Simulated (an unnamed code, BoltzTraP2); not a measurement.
# Strain and the band edges of C (Diamond)

Aim: how do the band edges of C (Diamond) move and split under small strains?

Calculated with the unnamed code; DFT PBE, scalar-relativistic, plane waves, PAW.

## 1. The starting structure

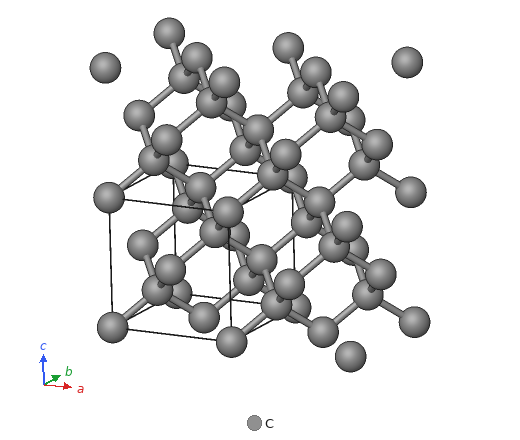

The starting structure, seen slightly off an axis (carbon grey). 2×1×2 cells are drawn. This picture shows the conventional cell, with its axes. Bonds to atoms that aren't drawn are left out. Some periodic images of atoms are drawn too.

As a file:

```cif
data_structure
_symmetry_space_group_name_H-M 'P 1'
_symmetry_Int_Tables_number 1
_cell_length_a 2.5221
_cell_length_b 2.5221
_cell_length_c 2.5221
_cell_angle_alpha 60.000
_cell_angle_beta 60.000
_cell_angle_gamma 60.000
_cell_volume 11.34
loop_
_atom_site_label
_atom_site_type_symbol
_atom_site_fract_x
_atom_site_fract_y
_atom_site_fract_z
_atom_site_occupancy
C1 C 0.50000 0.50000 0.50000 1
C2 C 0.75000 0.75000 0.75000 1
```

## 2. Run at the given cell

The cell keeps its given size, so that the results do not carry the functional's error in volume. Symmetry or small forces leave the ions in place.

input.yaml

```yaml
crystal:
  lattice:
    - [0.0, 1.78337, 1.78337]
    - [1.78337, 0.0, 1.78337]
    - [1.78337, 1.78337, 0.0]
  atoms:
    - { symbol: C, position: [0.5, 0.5, 0.5] }
    - { symbol: C, position: [0.75, 0.75, 0.75] }
kpoints:
  mp_grid: { grid: [12, 12, 12] }
hamiltonian:
  xc: pbe
scf:
  occupations: { method: gaussian, width: 0.02 }
output:
  forces: true
  stress: true
  eigenvalues: true
  populations: true
```

Launch:

```console
$ dft run input.yaml --threads 4 --pin off --max-ram 9216MiB --backend cpu --events-out ev --progress --plain --runs-dir out
```

Numbers of over 12 decimals in the logs are rounded to 6 here.

The program printed:

```text
Engine: dft, aarch64-unknown-linux-gnu
Pseudopotentials: kind: paw
Pseudopotential: C, paw, valence charge 4, recommended cutoff 420 eV (normal), C.paw
Functional definition: PBE
  parameter kappa = 0.804
  parameter beta = 0.066725
  exchange = pbe_x(kappa = kappa, mu = beta*pi^2/3)
  correlation = pbe_c(beta = beta)
Crystal: 2 atoms, lattice volume = 11.344 Å³
[...]
k-point 1: bands = ["-7.9703", "12.0887", "12.9927", "12.9927", "19.3331", "19.3331", "19.6249", "26.7612"]
  k-point 2: bands = ["-7.3960", "9.5581", "12.2903", "12.2903", "20.2512", "20.2512", "20.7088", "27.2417"]
  k-point 71: bands = ["1.3396", "1.3396", "4.9892", "4.9892", "23.9396", "23.9396", "25.6201", "25.6201"]
--- Löwdin populations: 2 sites ---
  site symbol       q [e]
     0      C      3.9861
     1      C      3.9861
  spilling = 0.003486 (of n_electrons = 8.000000)
[key lines of the parts left out:]
SCF converged after 6 iterations
Free energy (F): -501.615583 eV
Fermi energy:    15.396530 eV
P = ⅓ Tr σ = 1.7818 GPa (17.818 kbar)
```

Elapsed: 0.46 s, on 4 threads of Arm Neoverse V1, shared host; peak memory 0.25 GiB; 0.89 s of CPU time.

Numbers from this step:

```yaml
free_energy: -501.6156 eV
pressure: 1.782 GPa
energy_per_atom: -250.8078 eV
volume_per_atom: 5.672 Å³
vbm_k: 0, 0, 0
cbm_k: 0, 0.3333, 0.3333
gap_on_the_ground_state_mesh: 4.160 eV
direct_gap_on_the_ground_state_mesh: 5.594 eV
```

At this level the gap is 4.16 eV on the k-mesh of the self-consistent run, which can miss the band edges.

## 3. Effective masses

Central differences along 13 directions give the curvature at each extremum. Two step lengths are used, which the caption names.

input.yaml, the sections that differ from step 2:

```yaml
scf:
  occupations: { method: gaussian, width: 0.01 }
  n_extra_bands: 8
output:
  eigenvalues: true
  eigenstates:
    kpoints:
      - [0.0, 0.362899977, 0.362899977]
      - [0.0, 0.365170635, 0.365170635]
      - [0.002270657, 0.362899977, 0.365170635]
      - [0.002270657, 0.365170635, 0.362899977]
      - [0.001605597, 0.364505574, 0.366111172]
      - [-0.001605597, 0.364505574, 0.362899977]
      - [0.001605597, 0.366111172, 0.364505574]
      - [-0.001605597, 0.362899977, 0.364505574]
      [... 98 more points cut here ...]
checkpoint:
  read: start.run
  write: ck
  compress: false
  write_wavefunctions: false
  write_every: 100000
# crystal, kpoints, hamiltonian: as in step 2
```

The program printed:

```text
Warning: checkpoint.read: basis.xc_grid differs: saved 2, current 1 (points along each axis for each point of the dense box; where the key is left out runs that use forces, runs that use the stress, dielectric runs by a finite field, finite-displacement phonons, runs of phonons.displacement_patterns under a GGA or a meta-GGA, phonons by method: dfpt, dielectric runs by the response, runs on support functions, runs on [...]
[...]
Fermi energy:    15.396557 eV
[...]
--- Band table (eV; the first three rows and the last of 72) ---
  k-point 0: bands = [-8.1626, 13.3165, 13.3165, 13.3165, 18.9104, 18.9104, 18.9104, 26.5945, ... 4 higher]
  k-point 1: bands = [-7.9703, 12.0887, 12.9927, 12.9927, 19.3331, 19.3331, 19.6249, 26.7612, ... 4 higher]
  k-point 2: bands = [-7.3960, 9.5581, 12.2903, 12.2903, 20.2512, 20.2512, 20.7088, 27.2417, ... 4 higher]
  k-point 71: bands = [1.3396, 1.3396, 4.9892, 4.9892, 23.9396, 23.9396, 25.6201, 25.6201, ... 4 higher]
[key lines of the parts left out:]
SCF converged after 6 iterations
Free energy (F): -501.615582 eV
```

The job ended after 0.52 s (4 threads; peak memory 0.23 GiB).

This step gave:

- gap: 4.136 eV
- least direct gap at the extrema: 5.594 eV

Principal masses from central differences at 0.008 and 0.03 1/Å; none where several bands meet, where no mass tensor could be fitted or where the gap at the point is too small for a parabola. Band extrema:

| band | point | k1 | k2 | k3 | valleys in the zone | degeneracy | E - E_VBM (eV) | direct gap there (eV) | m1 (m_e) | m2 (m_e) | m3 (m_e) | DOS mass of one valley (m_e) | conductivity mass (m_e) | non-parabolicity (1/eV) |
| --- | --- | --- | --- | --- | --- | --- | --- | --- | --- | --- | --- | --- | --- | --- |
| conduction | Γ-X 0.73 | 0 | 0.3629 | 0.3629 | 6 | 1 | 4.136 | 9.769 | 0.289 | 0.289 | 1.64 | 0.516 | 0.399 | - |
| valence | Γ | 0 | 0 | 0 | 1 | 3 | 0 | 5.594 | - | - | - | - | - | - |

The refined gap is 4.136 eV, 24 meV under the value on the ground-state mesh, which misses an extremum. The valence top is threefold here, which spin–orbit coupling would split.

## 4. Strained cell: uniform, +0.5 %

Uniform scaling of the cell gives the volume potentials and the stiffness against it.

input.yaml

```yaml
crystal:
  lattice:
    - [0.0, 1.79228685, 1.79228685]
    - [1.79228685, 0.0, 1.79228685]
    - [1.79228685, 1.79228685, 0.0]
  atoms:
    - { symbol: C, position: [0.5, 0.5, 0.5] }
    - { symbol: C, position: [0.75, 0.75, 0.75] }
kpoints:
  mp_grid: { grid: [8, 8, 8] }
hamiltonian:
  xc: pbe
scf:
  occupations: { method: gaussian, width: 0.01 }
  n_extra_bands: 8
output:
  forces: true
  stress: true
  eigenvalues: true
  eigenstates:
    kpoints:
      - [0.0, 0.362899977, 0.362899977]
      - [0.362899977, 0.0, 0.362899977]
      - [0.362899977, 0.362899977, 0.0]
      - [0.0, 0.0, 0.0]
  write_potential: true
  volumetric_format: npy
```

The program printed:

```text
[...]
Crystal: 2 atoms, lattice volume = 11.515 Å³
Basis set: ecut = 420 eV, 229 PW (Γ), exchange–correlation on 36×36×36 points (8 copies of the dense FFT grid, shifted against one another)
Bands: 12, of which v1, the nominal top of the filled ones, is band 4 counted from 1 (3 counted from 0)
Symmetry: 48 space group operations
[...]
k-points: 29 of 512
[...]
--- Band table (eV; the first three rows and the last of 29) ---
  k-point 0: bands = [-8.2306, 13.0493, 13.0493, 13.0493, 18.6013, 18.6013, 18.6013, 25.9874, ... 4 higher]
  k-point 1: bands = [-7.8030, 10.6593, 12.4037, 12.4037, 19.4453, 19.4453, 19.8491, 26.3841, ... 4 higher]
  k-point 2: bands = [-6.5339, 6.5254, 11.3244, 11.3244, 20.7711, 20.7711, 21.0480, 27.4054, ... 4 higher]
  k-point 28: bands = [1.1528, 1.1528, 4.8498, 4.8498, 23.6041, 23.6041, 25.1605, 25.1605, ... 4 higher]
[key lines of the parts left out:]
SCF converged after 6 iterations
Free energy (F): -501.613291 eV
Fermi energy:    15.102579 eV
P = ⅓ Tr σ = -4.5918 GPa (-45.918 kbar)
```

Wall time 0.33 s (4 threads); peak memory 0.23 GiB.

A gap read on the k-mesh alone can miss the band edges.

From the run's Fermi level; bands 1 to 4 are filled. Levels at the listed points:

| k1 | k2 | k3 | band 2 (eV) | band 3 (eV) | band 4 (eV) | band 5 (eV) | band 6 (eV) | band 7 (eV) |
| --- | --- | --- | --- | --- | --- | --- | --- | --- |
| 0 | 0.3629 | 0.3629 | -10.18 | -7.606 | -7.606 | 2.049 | 4.907 | 12.58 |
| 0.3629 | 0 | 0.3629 | -10.18 | -7.606 | -7.606 | 2.049 | 4.907 | 12.58 |
| 0.3629 | 0.3629 | 0 | -10.18 | -7.606 | -7.606 | 2.049 | 4.907 | 12.58 |
| 0 | 0 | 0 | -2.053 | -2.053 | -2.053 | 3.499 | 3.499 | 3.499 |

The pressure is -4.59 GPa.

## 5. Strained cell: uniform, -0.5 %

The opposite sign, so that central differences cancel the even orders.

input.yaml, as its differences from that of step 4:

```diff
@@ -2,5 +2,5 @@
   lattice:
-    - [0.0, 1.79228685, 1.79228685]
-    - [1.79228685, 0.0, 1.79228685]
-    - [1.79228685, 1.79228685, 0.0]
+    - [0.0, 1.77445315, 1.77445315]
+    - [1.77445315, 0.0, 1.77445315]
+    - [1.77445315, 1.77445315, 0.0]
   atoms:
```

The program printed:

```text
[...]
Crystal: 2 atoms, lattice volume = 11.174 Å³
Basis set: ecut = 420 eV, 229 PW (Γ), exchange–correlation on 36×36×36 points (8 copies of the dense FFT grid, shifted against one another)
Bands: 12, of which v1, the nominal top of the filled ones, is band 4 counted from 1 (3 counted from 0)
Symmetry: 48 space group operations
[...]
k-points: 29 of 512
[...]
--- Band table (eV; the first three rows and the last of 29) ---
  k-point 0: bands = [-8.0926, 13.5892, 13.5892, 13.5892, 19.2250, 19.2250, 19.2250, 27.2121, ... 4 higher]
  k-point 1: bands = [-7.6561, 11.1449, 12.9255, 12.9255, 20.0978, 20.0978, 20.5435, 27.5583, ... 4 higher]
  k-point 2: bands = [-6.3597, 6.9243, 11.8147, 11.8147, 21.4540, 21.4540, 21.8683, 28.4360, ... 4 higher]
  k-point 28: bands = [1.5305, 1.5305, 5.1322, 5.1322, 24.2823, 24.2823, 26.0893, 26.0893, ... 4 higher]
[key lines of the parts left out:]
SCF converged after 6 iterations
Free energy (F): -501.609193 eV
Fermi energy:    15.676001 eV
P = ⅓ Tr σ = 8.5886 GPa (85.886 kbar)
```

Run time: 0.3 s. Hardware: 4 threads; peak memory 0.23 GiB; 0.66 s of CPU time.

From the run's Fermi level; bands 1 to 4 are filled. Levels at the listed points:

| k1 | k2 | k3 | band 2 (eV) | band 3 (eV) | band 4 (eV) | band 5 (eV) | band 6 (eV) | band 7 (eV) |
| --- | --- | --- | --- | --- | --- | --- | --- | --- |
| 0 | 0.3629 | 0.3629 | -10.32 | -7.803 | -7.803 | 2.083 | 4.967 | 12.92 |
| 0.3629 | 0 | 0.3629 | -10.32 | -7.803 | -7.803 | 2.083 | 4.967 | 12.92 |
| 0.3629 | 0.3629 | 0 | -10.32 | -7.803 | -7.803 | 2.083 | 4.967 | 12.92 |
| 0 | 0 | 0 | -2.087 | -2.087 | -2.087 | 3.549 | 3.549 | 3.549 |

The pressure is 8.59 GPa.

The run ends at a pressure of 8.59 GPa.

## 6. Strained cell: along z, +0.5 %

A stretch along z lowers the symmetry: it can split degenerate edges and shift valleys on the z axis against those on x and y.

input.yaml, as its differences from that of step 5:

```diff
@@ -2,5 +2,5 @@
   lattice:
-    - [0.0, 1.77445315, 1.77445315]
-    - [1.77445315, 0.0, 1.77445315]
-    - [1.77445315, 1.77445315, 0.0]
+    - [0.0, 1.78337, 1.79228685]
+    - [1.78337, 0.0, 1.79228685]
+    - [1.78337, 1.78337, 0.0]
   atoms:
```

The program printed:

```text
[...]
Crystal: 2 atoms, lattice volume = 11.400 Å³
Basis set: ecut = 420 eV, 229 PW (Γ), exchange–correlation on 36×36×36 points (8 copies of the dense FFT grid, shifted against one another)
Bands: 12, of which v1, the nominal top of the filled ones, is band 4 counted from 1 (3 counted from 0)
Symmetry: 16 space group operations
[...]
k-points: 59 of 512
[...]
--- Band table (eV; the first three rows and the last of 59) ---
  k-point 0: bands = [-8.1852, 13.1772, 13.2524, 13.2524, 18.7869, 18.7869, 18.8486, 26.3913, ... 4 higher]
  k-point 1: bands = [-7.7547, 10.8192, 12.5484, 12.6038, 19.6436, 19.6732, 20.0831, 26.7714, ... 4 higher]
  k-point 2: bands = [-6.4764, 6.6572, 11.4507, 11.5209, 20.9874, 20.9934, 21.3321, 27.7460, ... 4 higher]
  k-point 58: bands = [0.4435, 0.4435, 6.9994, 6.9994, 18.0609, 18.0609, 29.9302, 29.9302, ... 4 higher]
[key lines of the parts left out:]
SCF converged after 6 iterations
Free energy (F): -501.614450 eV
Fermi energy:    15.284638 eV
P = ⅓ Tr σ = -0.3752 GPa (-3.752 kbar)
```

Wall time 0.41 s (4 threads); peak memory 0.24 GiB; 1 s of CPU time.

From the run's Fermi level; bands 1 to 4 are filled. Levels at the listed points:

| k1 | k2 | k3 | band 2 (eV) | band 3 (eV) | band 4 (eV) | band 5 (eV) | band 6 (eV) | band 7 (eV) |
| --- | --- | --- | --- | --- | --- | --- | --- | --- |
| 0 | 0.3629 | 0.3629 | -10.18 | -7.692 | -7.68 | 2.028 | 4.909 | 12.63 |
| 0.3629 | 0 | 0.3629 | -10.18 | -7.692 | -7.68 | 2.028 | 4.909 | 12.63 |
| 0.3629 | 0.3629 | 0 | -10.28 | -7.619 | -7.619 | 2.146 | 4.99 | 12.68 |
| 0 | 0 | 0 | -2.107 | -2.032 | -2.032 | 3.502 | 3.502 | 3.564 |

The run ends at a pressure of -0.38 GPa.

## 7. Strained cell: along z, -0.5 %

The same strain reversed: the difference of the two runs gives the linear term.

input.yaml, as its differences from that of step 6:

```diff
@@ -2,4 +2,4 @@
   lattice:
-    - [0.0, 1.78337, 1.79228685]
-    - [1.78337, 0.0, 1.79228685]
+    - [0.0, 1.78337, 1.77445315]
+    - [1.78337, 0.0, 1.77445315]
     - [1.78337, 1.78337, 0.0]
```

The program printed:

```text
[...]
Crystal: 2 atoms, lattice volume = 11.287 Å³
Basis set: ecut = 420 eV, 229 PW (Γ), exchange–correlation on 36×36×36 points (8 copies of the dense FFT grid, shifted against one another)
Bands: 12, of which v1, the nominal top of the filled ones, is band 4 counted from 1 (3 counted from 0)
Symmetry: 16 space group operations
[...]
k-points: 59 of 512
[...]
--- Band table (eV; the first three rows and the last of 59) ---
  k-point 0: bands = [-8.1392, 13.3822, 13.3822, 13.4575, 18.9738, 19.0361, 19.0361, 26.7995, ... 4 higher]
  k-point 1: bands = [-7.7057, 10.9811, 12.7226, 12.7789, 19.8569, 19.8952, 20.3142, 27.1630, ... 4 higher]
  k-point 2: bands = [-6.4184, 6.7902, 11.6134, 11.6841, 21.2092, 21.2283, 21.6038, 28.0895, ... 4 higher]
  k-point 58: bands = [0.6564, 0.6564, 7.0208, 7.0208, 18.1065, 18.1065, 30.2978, 30.2978, ... 4 higher]
[key lines of the parts left out:]
SCF converged after 6 iterations
Free energy (F): -501.613135 eV
Fermi energy:    15.468027 eV
P = ⅓ Tr σ = 4.0170 GPa (40.170 kbar)
```

It took 0.41 s on 4 threads; peak memory 0.24 GiB.

From the run's Fermi level; bands 1 to 4 are filled. Levels at the listed points:

| k1 | k2 | k3 | band 2 (eV) | band 3 (eV) | band 4 (eV) | band 5 (eV) | band 6 (eV) | band 7 (eV) |
| --- | --- | --- | --- | --- | --- | --- | --- | --- |
| 0 | 0.3629 | 0.3629 | -10.29 | -7.705 | -7.692 | 2.126 | 4.991 | 12.74 |
| 0.3629 | 0 | 0.3629 | -10.29 | -7.705 | -7.692 | 2.126 | 4.991 | 12.74 |
| 0.3629 | 0.3629 | 0 | -10.19 | -7.767 | -7.767 | 2.007 | 4.909 | 12.83 |
| 0 | 0 | 0 | -2.086 | -2.086 | -2.01 | 3.506 | 3.568 | 3.568 |

The run ends at a pressure of 4.02 GPa.

## 8. Strained cell: shear along [111], +0.5 %

A shear along [111] gives the trigonal potential and C44. The ions follow it, since the sublattices can shift against each other.

The cell differs from the one that the last finished run ended in (a 2.516 → 2.535 Å, b 2.516 → 2.535 Å, c 2.522 → 2.535 Å, α 59.9 → 59.3°, β 59.9 → 59.3°, γ 60.2 → 59.3°).

input.yaml, the sections that differ from step 7:

```yaml
crystal:
  lattice:
    - [0.0178337, 1.79228685, 1.79228685]
    - [1.79228685, 0.0178337, 1.79228685]
    - [1.79228685, 1.79228685, 0.0178337]
  atoms:
    - { symbol: C, position: [0.5, 0.5, 0.5] }
    - { symbol: C, position: [0.75, 0.75, 0.75] }
relax:
  adjacent_minimum: "off"
  f_tol: 0.002
  max_steps: 30
# kpoints, hamiltonian, scf, output: as in step 7
```

The program printed:

```text
[...]
k-point 64: bands = [-2.5938, -0.0529, 10.6477, 10.6477, 21.8752, 21.8752, 22.4943, 29.0161, ... 4 higher]
--- Relaxed structure (3 steps of the walk, 3 accepted, 0 SCFs on fresh bases) ---
  F+E_penalty+E_count = -501.60873322 eV   max|allowed force component| = 1.668e-5 eV/Å
  atoms:
    - { symbol: C, position: [0.500083, 0.500083, 0.500083] }
    - { symbol: C, position: [0.749917, 0.749917, 0.749917] }
[key lines of the parts left out:]
SCF converged after 7 iterations
Free energy (F): -501.608733 eV
Fermi energy:    15.388830 eV
P = ⅓ Tr σ = 1.9295 GPa (19.295 kbar)
```

Elapsed: 1 s, on 4 threads; peak memory 0.25 GiB; 2.8 s of CPU time.

From the run's Fermi level; bands 1 to 4 are filled. Levels at the listed points:

| k1 | k2 | k3 | band 2 (eV) | band 3 (eV) | band 4 (eV) | band 5 (eV) | band 6 (eV) | band 7 (eV) |
| --- | --- | --- | --- | --- | --- | --- | --- | --- |
| 0 | 0.3629 | 0.3629 | -10.25 | -7.801 | -7.606 | 2.056 | 4.951 | 12.73 |
| 0.3629 | 0 | 0.3629 | -10.25 | -7.801 | -7.606 | 2.056 | 4.951 | 12.73 |
| 0.3629 | 0.3629 | 0 | -10.25 | -7.801 | -7.606 | 2.056 | 4.951 | 12.73 |
| 0 | 0 | 0 | -2.101 | -2.058 | -2.058 | 3.223 | 3.667 | 3.667 |

[end of part 1 of 2]

[Launcher and loader lines and one remark on files are left out of these logs.]

[Logs are printed without paths, hosts, clocks, repeated set-up lines and the standing remarks that a program may print on its own settings, such as how far it seeks lower states.]

[Hosts, paths, dates, database ids (printed as entryN), source tags and the programs' standing remarks are cut or masked in the printed files.]
